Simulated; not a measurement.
## What a change does: single-point calculation on ZnO

System: ZnO (4 atoms in the cell).
Method of the first run: DFT PBE+D3(BJ), scalar-relativistic, plane waves, PAW, no spin polarisation.

The structure derives from a Materials Project entry. Text and figures count atoms from 1; the logs count them from 0 in places.

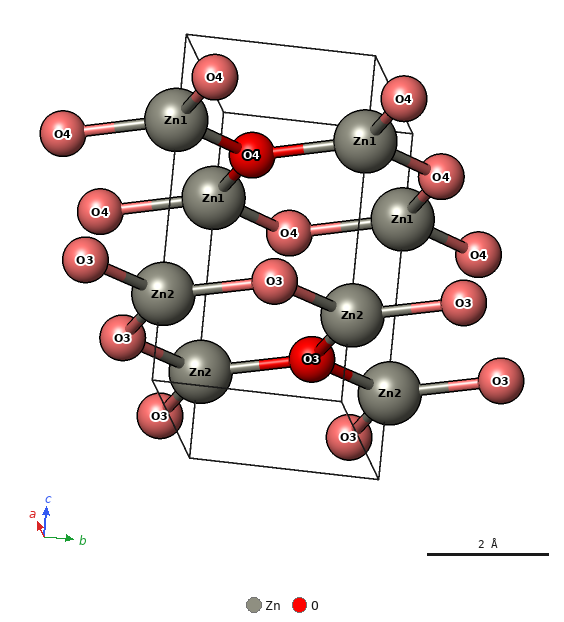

The structure as given in the input (ball-and-stick view of the cell of the calculation, seen at an oblique angle; neighbours outside the cell are drawn fainter; atoms are numbered from 1 in the order of the input).

**Input file, the first run**
```yaml
crystal:
  lattice:
    - [3.4054555912, 0.0566018845, 0.002683237]
    - [-1.6537091257, 2.8720632122, 0.1587248488]
    - [0.0050676938, 0.3490768555, 6.2075546777]
  atoms:
    - { symbol: Zn, position: [-0.0011575941, -0.0088212201, 0.7521204793] }
    - { symbol: Zn, position: [-0.0070474006, 0.0119169546, 0.251750594] }
    - { symbol: O, position: [0.3418418215, 0.6689445203, 0.2500033454] }
    - { symbol: O, position: [0.6663631732, 0.3279597452, 0.7461255813] }
basis:
  ecutwfc: 420
kpoints:
  mp_grid: { grid: [12, 12, 6] }
hamiltonian:
  xc: pbe
  dispersion: d3bj
scf:
  occupations: { method: gaussian, width: 0.05 }
output:
  forces: true
  stress: true
  eigenvalues: true
```

Launched with:
```bash
dft run input.yaml --threads 1 --pin off --max-ram 2560MiB --backend cpu --events-out ev --progress --plain --runs-dir out
```

Hardware: 1 thread of AMD EPYC (Zen 5), 32 GiB of memory available, shared host.

**Output, shortened to warnings, some set-up lines, iterations and results (the first run)**
```
Basis set: ecut = 420 eV, 1199 PW (Γ), exchange–correlation on 48×48×90 points (8 copies of the dense FFT grid, shifted against one another)
Symmetry: 1 space group operations
k-points: 436 of 864 (time reversal used)
Initial density: superposition of atomic densities (neutral atoms: chi_scale 0, normalization atom), corrected by the library's trained network
[...]
SCF iter   1: F=—  HF=-7773.304786 eV  |F-HF|=—  |Δ(HF+E_count)|=         —  Δρ=4.06e-3  dr2=8.21e-3  ethr=1.77e-3  ⟨swp⟩=5.9  Hψ=41003  notcnv=0
SCF iter   2: F=—  HF=-7773.304500 eV  |F-HF|=—  |Δ(HF+E_count)|=   2.86e-4  Δρ=1.56e-3  dr2=5.37e-4  ethr=2.28e-5  ⟨swp⟩=2.5  Hψ=22090  notcnv=0
SCF iter   3: F=—  HF=-7773.304388 eV  |F-HF|=—  |Δ(HF+E_count)|=   1.11e-4  Δρ=8.63e-4  dr2=2.93e-4  ethr=1.49e-6  ⟨swp⟩=2.0  Hψ=16568  notcnv=0
SCF iter   4: F=—  HF=-7773.304386 eV  |F-HF|=—  |Δ(HF+E_count)|=   1.94e-6  Δρ=3.80e-4  dr2=8.45e-5  ethr=8.14e-7  ⟨swp⟩=2.4  Hψ=16710  notcnv=0
SCF iter   5: F=—  HF=-7773.304407 eV  |F-HF|=—  |Δ(HF+E_count)|=   2.07e-5  Δρ=1.23e-4  dr2=1.19e-5  ethr=2.35e-7  ⟨swp⟩=2.2  Hψ=16228  notcnv=0
SCF iter   6: F=—  HF=-7773.304411 eV  |F-HF|=—  |Δ(HF+E_count)|=   3.95e-6  Δρ=3.66e-5  dr2=1.02e-6  ethr=3.31e-8  ⟨swp⟩=2.7  Hψ=17728  notcnv=0
SCF iter   7: F=-7773.304411 eV  HF=-7773.304411 eV  |F-HF|=6.80e-8  |Δ(HF+E_count)|=   2.23e-7  Δρ=1.33e-5  dr2=7.82e-8  ethr=2.78e-10  ⟨swp⟩=2.6  Hψ=38225  notcnv=0
SCF 1 converged in 7 iterations: F = -7773.304411 eV  dr2 = 7.82e-8
SCF converged after 7 iterations
Free energy (F): -7773.304411 eV
Harris-Foulkes:  -7773.304411 eV  (|F-HF|=6.80e-8)
Internal energy: -7773.304411 eV  (E = F + TS)
E sigma→0 (E₀):  -7773.304411 eV
Fermi energy:    4.444320 eV
--- Per-component energies (eV) ---
  E_band       = -39.992594
  E_kinetic    = 604.780095
  E_local      = -4515.183695  (includes V_loc(G=0)·N_el)
  E_nonlocal   = 1330.995250
  E_hartree    = 1849.711845
  E_xc         = -417.514728
  E_vxc        = -286.340460  (∫ρ·V_xc dr)
  E_paw        = -3976.803735  (= ΣΔE_a)
  E_vpaw       = -873.664647  (= ΣTr[D̂ρ^β])
  E_aug_tail   = 0.004128  (compensation charges beyond the density's cutoff)
  E_ewald      = -2648.596451
  E_disp       = -0.697120  (pairwise vdW)
  E_smearing   = -0.000000  (= −TS)
  E_closure    = -0.000000  (closes the sum)
  Σ components = -7773.304411   (vs F -7773.304411, Δ=0.00e0)
--- Forces (eV/Å), atoms counted from 1 ---
  atom   1  Zn     0.21362570     0.15571149    -0.05679487
  atom   2  Zn     0.21531726    -0.33165444    -0.01438038
  atom   3  O     -0.25878619     0.29124855     0.00988840
  atom   4  O     -0.17016167    -0.11530442     0.06128191
  max |Σ_I F_I| component: 4.93e-6 eV/Å
--- Stress (GPa, compression-positive) ---
      -15.188801      -1.785045      -0.057661
       -1.785045     -11.020932      -0.087866
       -0.057660      -0.087864      -0.418951
  P = ⅓ Tr σ = -8.8762 GPa (-88.762 kbar)
```

For the second run the input was changed thus:
```diff
-    - [3.4054555912, 0.0566018845, 0.002683237]
-    - [-1.6537091257, 2.8720632122, 0.1587248488]
-    - [0.0050676938, 0.3490768555, 6.2075546777]
+    - [3.1377555211, 0.0223265798, -0.0295927818]
+    - [-1.5495423753, 3.0942640407, 0.1066889664]
+    - [-0.0558903872, 0.2004015698, 6.3948370253]
-    - { symbol: Zn, position: [-0.0011575941, -0.0088212201, 0.7521204793] }
-    - { symbol: Zn, position: [-0.0070474006, 0.0119169546, 0.251750594] }
-    - { symbol: O, position: [0.3418418215, 0.6689445203, 0.2500033454] }
-    - { symbol: O, position: [0.6663631732, 0.3279597452, 0.7461255813] }
+    - { symbol: Zn, position: [0.0159531129, 2.31665e-05, 0.7271748348] }
+    - { symbol: Zn, position: [-0.0408894799, 0.0329621486, 0.2821232835] }
+    - { symbol: O, position: [0.4171489043, 0.6386403474, 0.2594260358] }
+    - { symbol: O, position: [0.6077874628, 0.3283743375, 0.7312758458] }
```

Predict how the results change.

With the same functional and potentials, the second run lies 320.1 meV per atom higher. The gap on the mesh goes from 0.45 to 0.52 eV. The pressure goes from −8.88 to 1.22 GPa. The largest force goes from 0.396 to 5.115 eV/Å. The volume per atom goes from 15.28 to 15.56 Å³. The SCF takes 9 iterations against 7. The plane waves at Γ go from 1199 to 1221.

**Output, shortened to warnings, some set-up lines, iterations and results (the second run)**
```
Basis set: ecut = 420 eV, 1221 PW (Γ), exchange–correlation on 48×48×90 points (8 copies of the dense FFT grid, shifted against one another)
Symmetry: 1 space group operations
k-points: 436 of 864 (time reversal used)
Initial density: superposition of atomic densities (neutral atoms: chi_scale 0, normalization atom), corrected by the library's trained network
[...]
SCF iter   1: F=—  HF=-7772.022956 eV  |F-HF|=—  |Δ(HF+E_count)|=         —  Δρ=3.44e-3  dr2=5.22e-3  ethr=1.77e-3  ⟨swp⟩=6.0  Hψ=42659  notcnv=0
SCF iter   2: F=—  HF=-7772.023870 eV  |F-HF|=—  |Δ(HF+E_count)|=   9.14e-4  Δρ=1.44e-3  dr2=8.54e-4  ethr=1.45e-5  ⟨swp⟩=2.2  Hψ=19668  notcnv=0
SCF iter   3: F=—  HF=-7772.023884 eV  |F-HF|=—  |Δ(HF+E_count)|=   1.41e-5  Δρ=8.64e-4  dr2=4.75e-4  ethr=2.37e-6  ⟨swp⟩=2.0  Hψ=15731  notcnv=0
SCF iter   4: F=—  HF=-7772.023886 eV  |F-HF|=—  |Δ(HF+E_count)|=   1.99e-6  Δρ=3.13e-4  dr2=7.07e-5  ethr=1.32e-6  ⟨swp⟩=2.1  Hψ=16144  notcnv=0
SCF iter   5: F=—  HF=-7772.023862 eV  |F-HF|=—  |Δ(HF+E_count)|=   2.37e-5  Δρ=1.50e-4  dr2=1.72e-5  ethr=1.96e-7  ⟨swp⟩=2.0  Hψ=16429  notcnv=0
SCF iter   6: F=—  HF=-7772.023866 eV  |F-HF|=—  |Δ(HF+E_count)|=   3.54e-6  Δρ=6.27e-5  dr2=2.24e-6  ethr=4.79e-8  ⟨swp⟩=2.2  Hψ=16741  notcnv=0
SCF iter   7: F=—  HF=-7772.023866 eV  |F-HF|=—  |Δ(HF+E_count)|=   8.54e-8  Δρ=2.81e-5  dr2=4.38e-7  ethr=6.21e-9  ⟨swp⟩=2.0  Hψ=16861  notcnv=0
SCF iter   8: F=—  HF=-7772.023866 eV  |F-HF|=—  |Δ(HF+E_count)|=   1.14e-7  Δρ=1.57e-5  dr2=1.62e-7  ethr=2.78e-10  ⟨swp⟩=6.0  Hψ=44649  notcnv=0
SCF iter   9: F=-7772.023866 eV  HF=-7772.023866 eV  |F-HF|=7.17e-9  |Δ(HF+E_count)|=   4.66e-9  Δρ=5.28e-6  dr2=3.02e-8  ethr=2.78e-10  ⟨swp⟩=4.0  Hψ=33966  notcnv=0
SCF 1 converged in 9 iterations: F = -7772.023866 eV  dr2 = 3.02e-8
SCF converged after 9 iterations
Free energy (F): -7772.023866 eV
Harris-Foulkes:  -7772.023866 eV  (|F-HF|=7.17e-9)
Internal energy: -7772.023866 eV  (E = F + TS)
E sigma→0 (E₀):  -7772.023866 eV
Fermi energy:    4.500745 eV
--- Per-component energies (eV) ---
  E_band       = -54.859639
  E_kinetic    = 607.686749
  E_local      = -4714.619982  (includes V_loc(G=0)·N_el)
  E_nonlocal   = 1328.460358
  E_hartree    = 1939.300424
  E_xc         = -418.928107
  E_vxc        = -288.118309  (∫ρ·V_xc dr)
  E_paw        = -3973.166335  (= ΣΔE_a)
  E_vpaw       = -866.873199  (= ΣTr[D̂ρ^β])
  E_aug_tail   = 0.004124  (compensation charges beyond the density's cutoff)
  E_ewald      = -2540.078166
  E_disp       = -0.682930  (pairwise vdW)
  E_smearing   = -0.000000  (= −TS)
  E_closure    = -0.000000  (closes the sum)
  Σ components = -7772.023866   (vs F -7772.023866, Δ=0.00e0)
--- Forces (eV/Å), atoms counted from 1 ---
  atom   1  Zn    -3.41492599    -2.54170701     0.16290124
  atom   2  Zn     3.46963967     3.75821294     0.00381391
  atom   3  O     -3.55062933    -3.60836991    -0.27992131
  atom   4  O      3.49591358     2.39183531     0.11325122
  max |Σ_I F_I| component: 4.51e-5 eV/Å
--- Stress (GPa, compression-positive) ---
       11.471641      15.683814       2.268079
       15.683814      -8.363225       0.880015
        2.268078       0.880014       0.546860
  P = ⅓ Tr σ = 1.2184 GPa (12.184 kbar)
```

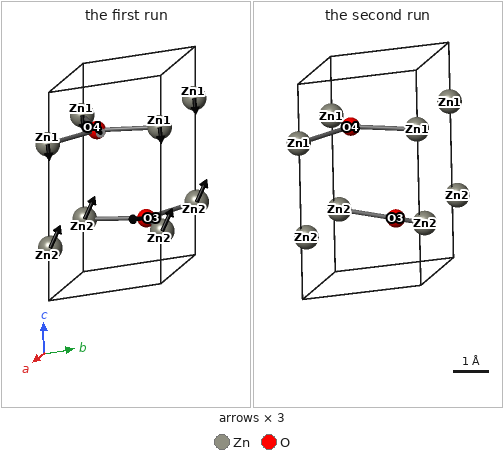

The two input geometries at one scale (ball-and-stick view of the cell of the calculation, seen slightly off an axis). The black arrows on the first give the shifts of the atoms relative to the cell, with their mean removed, magnified 3 times. The atom that moves furthest relative to the cell is O3 (0.30 Å). Largest moves by element: O 0.30 Å, Zn 0.25 Å. (The mean shift of all atoms is removed.) The drawn cell changes as follows: a 3.406 → 3.138 Å (−7.9 %), b 3.318 → 3.462 Å (+4.3 %), c 6.217 → 6.398 Å (+2.9 %), α 84.5° → 86.4°, β 89.9° → 91.0°, γ 118.9° → 116.2°; the volume changes by +1.9 %. Among the contacts that change: Zn2–O3 2.005 → 2.391 Å, Zn1–O4 1.988 → 1.697 Å.

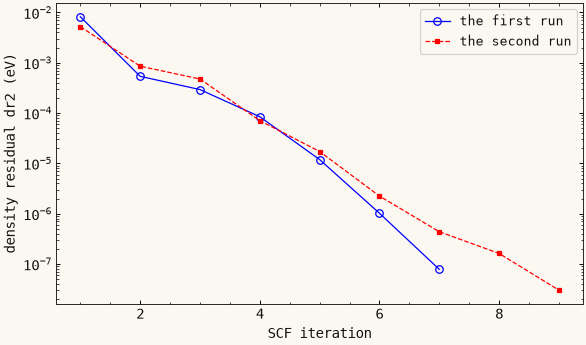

Convergence of the two runs: density residual dr2 against the SCF iteration. The first run takes 7 iterations in all, and the second run takes 9.

**The two runs side by side**

| quantity | the first run | the second run |
| --- | --- | --- |
| outcome | converged | converged |
| free energy per atom (eV) | −1943.3261 | −1943.0060 |
| gap on the mesh (eV) | 0.45 | 0.52 |
| pressure (GPa) | −8.88 | 1.22 |
| volume per atom (Å³) | 15.28 | 15.56 |
| largest force (eV/Å) | 0.396 | 5.115 |
| SCF iterations | 7 | 9 |
| irreducible k-points | 436 | 436 |
| plane waves at Γ | 1199 | 1221 |
| wall time (shared host) | 17 s | 21 s |
